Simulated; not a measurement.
# Dielectric function of SnSe₂

SnSe₂ in the trigonal space group P3̄m1; a = 3.811 Å and c = 6.136 Å. The run used LDA, from independent transitions between the bands, on a mesh of 12 × 12 × 6 k-points with the bands interpolated in between, with Gaussian lines of 0.17 eV full width.

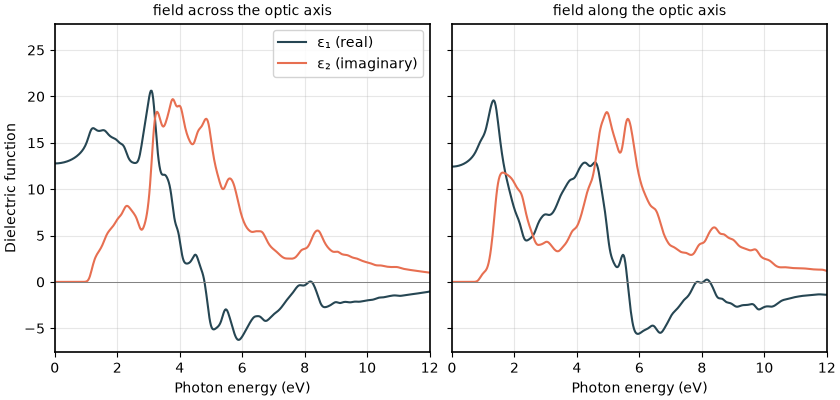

With the ions held still, the dielectric constant at zero frequency is 12.77 with the field across the optic axis; its root, 3.57, is the refractive index between the lattice vibrations and the gap. ε₂ is largest at 3.8 eV, where it reaches 19.7, with further clear peaks at 2.3, 3.3 and 4.8 eV. ε₁ first turns negative at 4.8 eV. With the field along the optic axis, ε₁ starts from 12.43 (an index of 3.53). ε₂ is largest at 5.0 eV (18.3) and almost as large at 5.6 eV, with further clear peaks at 1.6 and 8.4 eV. ε₁ first turns negative at 5.6 eV. The smallest vertical gap is 0.88 eV; what little ε₂ shows below it comes from the line width.

The attraction between electron and hole is left out; it would move strength to lower energies. Local fields are left out too. The smallest gap of all, 0.59 eV, is indirect; the weak absorption that sets in there needs phonons and is missing here. LDA as a rule gives too small gaps, so direct absorption probably starts at a higher energy in the real crystal. Spin–orbit coupling, sizeable for Sn, isn't included.

Unless a measurement is named, the values are calculated.

Measured cost: 25 s on 4 threads of AMD EPYC 9B45 (Zen 5), shared host (SCF, optical response and bands, LDA, SnSe2, 3 atoms, k-mesh 7×7×4, cutoff 420 eV, dense mesh 12×12×6).
